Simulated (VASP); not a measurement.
# Electronic density of states of PbMoO₄

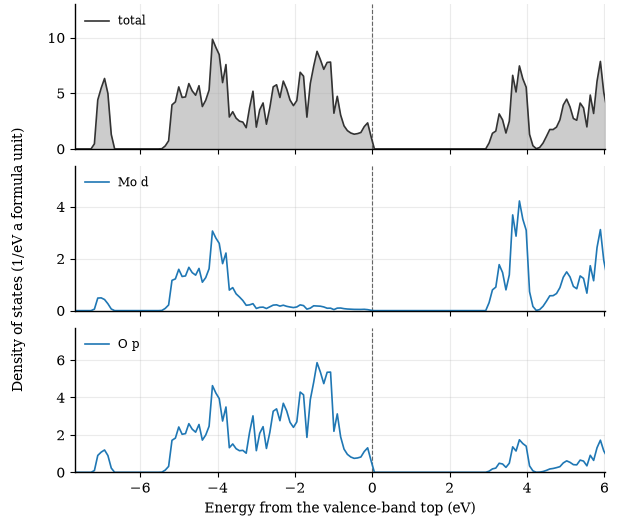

Wulfenite (PbMoO₄) (space group I4₁/a, No. 88), a = 5.460 Å and c = 12.044 Å. Calculated in VASP with the r²SCAN functional (7 × 7 × 7 k-points). The cell was relaxed with r²SCAN. Zero is the top of the valence band.

A gap of 3.00 eV parts the filled from the empty states on this mesh. A run along a band path gives 2.97 eV. The filled states reach without a break from zero down to about −5.4 eV and hold 24 electrons a formula unit; taken together they are mostly O p (about 55 %), then Mo d (15 %). The next group, from −7.2 to −6.7 eV, holds 2 electrons: mainly Pb s (about 45 %). The run's other 26 electrons a formula unit lie deeper. In the first eV above the gap the states are mostly Mo d (about 55 %), then O p (20 %). Gaps from r²SCAN tend to be too small. The curves by orbital and the shares of the total count only what lies inside spheres round the atoms; the rest lies between them. Spin–orbit coupling is left out; with Pb in the crystal it would split and shift some of these bands, gaps included.

The run (VASP, SCF and DOS, r2SCAN, MoPbO4, 12 atoms, k-mesh 7×7×7, cutoff 520 eV) took 6.5 min on 8 MPI ranks of Intel Xeon Platinum 8488C (Sapphire Rapids), shared host.
